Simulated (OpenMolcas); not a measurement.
# Multiconfigurational calculation for Cr⁴⁺

- system: Cr⁴⁺, among 2 point charges of −0.8 e at 2.11 Å, linear (D∞h), whose field is part of the energies.
- method: state-averaged CASSCF, active space 2 electrons in the shell 3d, basis ANO-RCC-VDZP, DKH2 scalar Hamiltonian, spin-orbit coupling by RASSI with atomic mean-field integrals (OpenMolcas)

### Input file
```
&GATEWAY
Coord
1

Cr 0.0 0.0 0.0
Basis=ANO-RCC-VDZP
Group=XYZ
NoMove
AngMom=0.0 0.0 0.0
AMFI
XField
1 Angstrom 0
0.000000 0.000000 2.110000 -0.800000
&SEWARD
&RASSCF
FileOrb=start.orb
Symmetry=1
Spin=3
nActEl=2 0 0
Inactive=3 6
Ras2=5 0
CIRoot=10 10 1
SDav=10
CIMx=300
Iter=120 100
PrWF=0.3
OrbListing=Nothing
MaxOrb=0
>>> COPY $Project.JobIph JOB001
&RASSCF
FileOrb=start.orb
Symmetry=1
Spin=1
nActEl=2 0 0
Inactive=3 6
Ras2=5 0
CIRoot=15 15 1
SDav=15
CIMx=300
Iter=120 100
PrWF=0.3
OrbListing=Nothing
MaxOrb=0
>>> COPY $Project.JobIph JOB002
&RASSI
NrOfJobIphs=2 10 15
1 2 3 4 5 6 7 8 9 10
1 2 3 4 5 6 7 8 9 10 11 12 13 14 15
IphNames
JOB001
JOB002
EJob
SpinOrbit
DIPRint=1.0
SOCoupling=1000.0
Subsets=2
Property=9
'ANGMOM' 1 'ANGMOM' 2 'ANGMOM' 3 'MLTPL  1' 1 'MLTPL  1' 2 'MLTPL  1' 3
'AMFI' 1 'AMFI' 2 'AMFI' 3
SOProperty=3
'ANGMOM' 1 'ANGMOM' 2 'ANGMOM' 3
```

The file start.orb holds starting orbitals from an earlier step. A driver script formed the levels outside the program, from RASSI's spin-orbit matrix and the active-space energies, averaged over the components of each term or state.

Hardware: 1 thread of Arm Neoverse V1, 24 GiB of memory available, shared host.

Launched with:
```bash
OMP_NUM_THREADS=1 MOLCAS_MEM=1689 MOLCAS_PROJECT=a pymolcas a.inp > a.log  # once for each step of the input, in one work folder
```

### Log (extracts)
```
--- SEWARD ---
Basis set label: CR.ANO-RCC...5S4P2D1F.

      Electronic valence basis set:
      ------------------
      Associated Effective Charge  24.000000 au
      Associated Actual Charge     24.000000 au
      Nuclear Model: Point charge

      Shell  nPrim  nBasis  Cartesian Spherical Contaminant
         s      21       5        X
         p      15       4        X
         d      10       2                 X
         f       6       1                 X
                  Relativistic Douglas-Kroll-Hess integrals:
                    - DKH order of Hamiltonian: 2
                    - DKH order of Properties : 0
                  Atomic mean-field integrals
--- RASSCF ---
Wave function specifications:
      -----------------------------

      Number of closed shell electrons          18
      Number of electrons in active shells       2
      Max number of holes in RAS1 space          0
      Max nr of electrons in RAS3 space          0
      Number of inactive orbitals                9
      Number of active orbitals                  5
      Number of secondary orbitals              20
      Spin quantum number                      1.0
      State symmetry                             1
Orbital specifications:
      -----------------------

      Symmetry species                           1   2
                                                ag  au
      Frozen orbitals                            0   0
      Inactive orbitals                          3   6
      Active orbitals                            5   0
      RAS1 orbitals                              0   0
      RAS2 orbitals                              5   0
      RAS3 orbitals                              0   0
      Secondary orbitals                         7  13
      Deleted orbitals                           0   0
      Number of basis functions                 15  19
      Number of CSFs                            10
      Number of root(s) required                10
      Iter CI   SX   CI       RASSCF       Energy    max ROT     max BLB   max BLB  Level Ln srch  Step   QN
          iter iter root      energy       change     param      element    value   shift minimum  type update
 Nr of preliminary CI iterations:   1
      Total energies have been shifted. Add                -1000.00 au
        1   1    8    0   -47.12317123    0.00E+00   2.92E-01*   6  12 2 -6.05E-01*  0.00   0.00    SX    NO
        2   1    7    0   -47.56554736   -4.42E-01*  3.23E-02    5  11 2  1.78E-01*  0.00   0.00    SX    NO
        3   1    6    0   -47.57661186   -1.11E-02* -2.43E-02    6  12 2 -3.05E-02*  0.00   0.00    SX    NO
        4   1    6    0   -47.57769592   -1.08E-03*  9.77E-03    5  11 2  1.48E-02*  0.00   0.00    SX    NO
        5   1    6    0   -47.57788057   -1.85E-04*  3.46E-03    6  12 2 -6.12E-03*  0.00   0.69    QN   YES
        6   1    5    0   -47.57792614   -4.56E-05* -6.80E-04    6   9 1  1.72E-04*  0.00   1.01    QN   YES
        7   1    5    0   -47.57792621   -7.31E-08*  2.73E-04    6   9 1 -1.13E-04*  0.00   0.64    QN   YES
        8   1    3    0   -47.57792625   -3.46E-08*  6.29E-07    3  10 1  1.56E-06   0.00   1.00    QN   YES
        9   1    2    0   -47.57792625   -1.82E-12   5.03E-08    6  12 2 -1.79E-07   0.00   1.02    QN   YES
      Convergence after  9 iterations
       10   1    2    0   -47.57792625    2.27E-13   5.03E-08    6  12 2 -3.07E-08   0.00   1.02    QN   YES
      Natural orbitals and occupation numbers for root  1
      sym 1:   0.500000   0.500000   0.000000   0.500000   0.500000
      Natural orbitals and occupation numbers for root  2
      sym 1:   0.500000   0.500000   0.000000   0.500000   0.500000
      Natural orbitals and occupation numbers for root  3
      sym 1:   0.303003   0.696997  -0.000000   0.696997   0.303003
::    RASSCF root number  1 Total energy:  -1047.60878831
::    RASSCF root number  2 Total energy:  -1047.60878831
::    RASSCF root number  3 Total energy:  -1047.60323536
::    RASSCF root number  4 Total energy:  -1047.60266660
::    RASSCF root number  5 Total energy:  -1047.60266660
::    RASSCF root number  6 Total energy:  -1047.60250492
::    RASSCF root number  7 Total energy:  -1047.60250492
::    RASSCF root number  8 Total energy:  -1047.52753466
::    RASSCF root number  9 Total energy:  -1047.51028639
::    RASSCF root number 10 Total energy:  -1047.51028639
--- RASSCF ---
Wave function specifications:
      -----------------------------

      Number of closed shell electrons          18
      Number of electrons in active shells       2
      Max number of holes in RAS1 space          0
      Max nr of electrons in RAS3 space          0
      Number of inactive orbitals                9
      Number of active orbitals                  5
      Number of secondary orbitals              20
      Spin quantum number                      0.0
      State symmetry                             1
Orbital specifications:
      -----------------------

      Symmetry species                           1   2
                                                ag  au
      Frozen orbitals                            0   0
      Inactive orbitals                          3   6
      Active orbitals                            5   0
      RAS1 orbitals                              0   0
      RAS2 orbitals                              5   0
      RAS3 orbitals                              0   0
      Secondary orbitals                         7  13
      Deleted orbitals                           0   0
      Number of basis functions                 15  19
      Number of CSFs                            15
      Number of root(s) required                15
      Iter CI   SX   CI       RASSCF       Energy    max ROT     max BLB   max BLB  Level Ln srch  Step   QN
          iter iter root      energy       change     param      element    value   shift minimum  type update
 Nr of preliminary CI iterations:   1
      Total energies have been shifted. Add                -1000.00 au
        1   1    5    0   -47.49288388    0.00E+00   1.59E-02    6  13 1 -8.41E-03*  0.00   0.00    SX    NO
        2   1    6    0   -47.49341519   -5.31E-04*  4.20E-03    6  12 2 -8.41E-03*  0.00   0.00    SX    NO
        3   1    6    0   -47.49346756   -5.24E-05*  1.84E-03    6  12 2  3.17E-03*  0.00   0.00    SX    NO
        4   1    6    0   -47.49347652   -8.96E-06*  7.57E-04    6  12 2 -1.34E-03*  0.00   0.00    SX    NO
        5   1    5    0   -47.49347812   -1.60E-06*  2.83E-04    6  12 2  5.60E-04*  0.00   0.70    QN   YES
        6   1    4    0   -47.49347847   -3.52E-07*  2.71E-05    6   9 1 -7.27E-06   0.00   1.00    QN   YES
        7   1    4    0   -47.49347847   -1.23E-10   8.49E-06    6   9 1  3.32E-06   0.00   0.68    QN   YES
      Convergence after  7 iterations
        8   1    4    0   -47.49347847   -3.52E-11   8.49E-06    3  10 1 -1.31E-08   0.00   0.68    QN   YES
      Natural orbitals and occupation numbers for root  1
      sym 1:   0.662695   0.183535   0.307540   0.183535   0.662695
      Natural orbitals and occupation numbers for root  2
      sym 1:   0.533143   0.533143   0.000000   0.466857   0.466857
      Natural orbitals and occupation numbers for root  3
      sym 1:   0.533143   0.466857  -0.000000   0.533143   0.466857
::    RASSCF root number  1 Total energy:  -1047.53538851
::    RASSCF root number  2 Total energy:  -1047.53399996
::    RASSCF root number  3 Total energy:  -1047.53399996
::    RASSCF root number  4 Total energy:  -1047.52864510
::    RASSCF root number  5 Total energy:  -1047.52864510
::    RASSCF root number  6 Total energy:  -1047.50750624
::    RASSCF root number  7 Total energy:  -1047.50750624
::    RASSCF root number  8 Total energy:  -1047.49607202
::    RASSCF root number  9 Total energy:  -1047.49607202
::    RASSCF root number 10 Total energy:  -1047.48651080
::    RASSCF root number 11 Total energy:  -1047.48651080
::    RASSCF root number 12 Total energy:  -1047.47969487
::    RASSCF root number 13 Total energy:  -1047.47969487
::    RASSCF root number 14 Total energy:  -1047.47724067
::    RASSCF root number 15 Total energy:  -1047.32468991
--- RASSI ---
SPIN-FREE ENERGIES:
  (Shifted by EMIN (a.u.) =      -1047.6087883082)

 SF State       Relative EMIN(au)   Rel lowest level(eV)    D:o, cm**(-1)      L_eff

     1             0.0000000000        0.0000000000              0.0000         3.0
     2             0.0000000000        0.0000000000              0.0000         3.0
     3             0.0055529482        0.1511034175           1218.7313         3.0
     4             0.0061217037        0.1665800437           1343.5587         3.0
     5             0.0061217037        0.1665800437           1343.5587         3.0
     6             0.0062833892        0.1709797305           1379.0445         3.0
     7             0.0062833892        0.1709797305           1379.0445         3.0
    11             0.0733997959        1.9973101966          16109.3931         2.1
    12             0.0747883449        2.0350945400          16414.1444         2.0
    13             0.0747883449        2.0350945400          16414.1444         2.0
    14             0.0801432131        2.1808079270          17589.4022         2.0
    15             0.0801432131        2.1808079270          17589.4022         2.0
     8             0.0812536469        2.2110243690          17833.1142         1.0
    10             0.0985019193        2.6803737710          21618.6724         1.0
     9             0.0985019193        2.6803737710          21618.6724         1.0
    16             0.1012820649        2.7560253869          22228.8439         4.0
    17             0.1012820649        2.7560253869          22228.8439         4.0
    18             0.1127162913        3.0671665400          24738.3665         4.0
    19             0.1127162913        3.0671665400          24738.3665         4.0
    20             0.1222775056        3.3273404347          26836.8105         4.0
    21             0.1222775056        3.3273404347          26836.8105         4.0
    22             0.1290934401        3.5128114603          28332.7352         4.0
    23             0.1290934401        3.5128114603          28332.7352         4.0
    24             0.1315476380        3.5795935869          28871.3694         4.0
    25             0.2840984022        7.7307113536          62352.3921         0.0
     Dipole printing threshold changed to   1.00000000E+00
Eigenvalues of complex Hamiltonian:
   -----------------------------------
  (Shifted by EMIN (a.u.) =      -1047.6087883082)

 SO State       Relative EMIN(au)   Rel lowest level(eV)    D:o, cm**(-1)     J-value

     1            -0.0025851428        0.0000000000              0.0000         1.3
     2            -0.0025851428        0.0000000000              0.0000         1.3
     3            -0.0002285257        0.0641268176            517.2177         1.6
     4            -0.0002285257        0.0641268176            517.2177         1.6
     5             0.0022899069        0.1326568609           1069.9497         1.6
     6             0.0022899069        0.1326568609           1069.9497         1.6
     7             0.0027036157        0.1439144490           1160.7483         2.0
     8             0.0029302819        0.1500823507           1210.4958         1.8
     9             0.0029302819        0.1500823507           1210.4958         1.8
    10             0.0049646491        0.2054403031           1656.9878         2.2
    11             0.0049646491        0.2054403031           1656.9878         2.2
    12             0.0051369207        0.2101280524           1694.7970         2.8
    13             0.0051369207        0.2101280524           1694.7970         2.8
    14             0.0053554595        0.2160747956           1742.7608         3.0
    15             0.0080273425        0.2887804351           2329.1713         2.7
    16             0.0080273425        0.2887804351           2329.1713         2.7
    17             0.0081002491        0.2907643255           2345.1724         4.0
    18             0.0082522518        0.2949005299           2378.5332         3.9
    19             0.0082522518        0.2949005299           2378.5332         3.9
    20             0.0083899289        0.2986469158           2408.7498         3.5
    21             0.0083899289        0.2986469158           2408.7498         3.5
    22             0.0730862769        2.0591242275          16607.9569         2.0
    23             0.0744172808        2.0953426886          16900.0785         1.8
    24             0.0744172808        2.0953426886          16900.0785         1.8
    25             0.0799475385        2.2458286672          18113.8298         1.0
    26             0.0799475385        2.2458286672          18113.8298         1.0
    27             0.0814764976        2.2874337661          18449.3975         1.5
    28             0.0815759851        2.2901409590          18471.2325         1.3
    29             0.0815759851        2.2901409590          18471.2325         1.3
    30             0.0977304063        2.7297251528          22016.7182         1.0
    31             0.0978279571        2.7323796448          22038.1281         1.2
    32             0.0986273097        2.7541311381          22213.5657         1.4
    33             0.0986273097        2.7541311381          22213.5657         1.4
    34             0.0995340333        2.7788043424          22412.5685         1.0
    35             0.0995340333        2.7788043424          22412.5685         1.0
    36             0.1013057389        2.8270149100          22801.4130         1.6
    37             0.1013057389        2.8270149100          22801.4130         1.6
    38             0.1127386209        3.1381194776          25310.6405         2.9
    39             0.1127386209        3.1381194776          25310.6405         2.9
    40             0.1223009000        3.3983223476          27409.3182         3.5
    41             0.1223009000        3.3983223476          27409.3182         3.5
Weights of the five most important spin-orbit-free states for each spin-orbit state.

 SO State  Total energy (au)           Spin-free states, spin, and weights
 -------------------------------------------------------------------------------------------------------
    1        -0.002585       2 1.0  0.4865    1 1.0  0.4865    7 1.0  0.0203    6 1.0  0.0051   14 0.0  0.0006
    2        -0.002585       2 1.0  0.4865    1 1.0  0.4865    6 1.0  0.0203    7 1.0  0.0051   15 0.0  0.0006
    3        -0.000229       2 1.0  0.9314    1 1.0  0.0415    7 1.0  0.0135    6 1.0  0.0135   18 0.0  0.0000
    4        -0.000229       1 1.0  0.9314    2 1.0  0.0415    7 1.0  0.0135    6 1.0  0.0135   19 0.0  0.0000
    5         0.002290       2 1.0  0.4999    1 1.0  0.4999   17 0.0  0.0001   16 0.0  0.0001   25 0.0  0.0000
    6         0.002290       2 1.0  0.4999    1 1.0  0.4999   16 0.0  0.0001   17 0.0  0.0001   25 0.0  0.0000
    7         0.002704       3 1.0  0.4823    5 1.0  0.2582    4 1.0  0.2582   11 0.0  0.0012   24 0.0  0.0000
    8         0.002930       5 1.0  0.2757    3 1.0  0.2111    7 1.0  0.1968    6 1.0  0.1968    4 1.0  0.1187
    9         0.002930       4 1.0  0.2757    3 1.0  0.2111    6 1.0  0.1968    7 1.0  0.1968    5 1.0  0.1187
   10         0.004965       7 1.0  0.5386    4 1.0  0.2196    5 1.0  0.2196    1 1.0  0.0097    2 1.0  0.0097
   11         0.004965       6 1.0  0.5386    5 1.0  0.2196    4 1.0  0.2196    1 1.0  0.0097    2 1.0  0.0097
   12         0.005137       3 1.0  0.5098    6 1.0  0.2324    7 1.0  0.2324    4 1.0  0.0168    5 1.0  0.0085
```

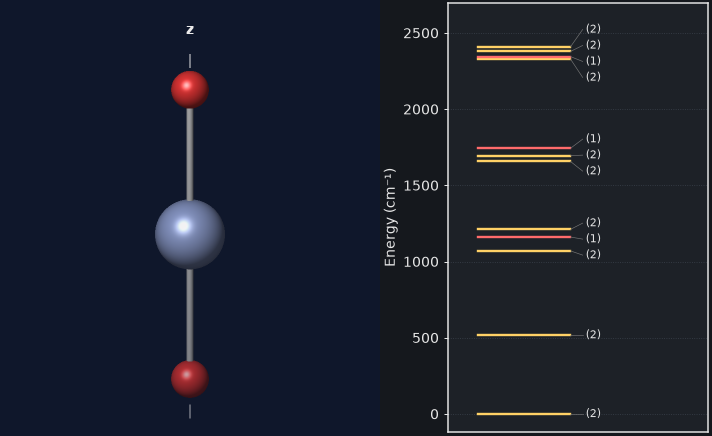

**Figure 1.** Cr⁴⁺ (3d²) among 2 point charges of −0.8 e at 2.11 Å, arranged as: linear (D∞h), with its levels. Labels give the representation in O, Td, D4 or D3 as the site allows (double group for half-integer spin) where it could be assigned and, in brackets, the degeneracy; spin-free states, where drawn, share the zero of the spin-orbit levels. The ground level is doubly degenerate, 100 % from states of spin multiplicity 3. Its principal g values are 0.00, 0.00 and 2.05, easy-axis. The next level lies at 517 cm⁻¹.

### Results in brief

| quantity | value |
| --- | --- |
| outcome | converged |
| energy of the lowest spin-free term | −1047.60879 hartree |
| energy of the lowest spin-orbit level | −1047.61137 hartree |
| largest spread among components of a term | 0.0 cm⁻¹ |
| wall time | 5.4 s |
| peak memory | 0.35 GiB |

### Remarks

Without dynamic correlation the splittings between terms come out too large, often by 20 to 50 %. Caveats: point charges lack covalency, field too small at true ligand charges.
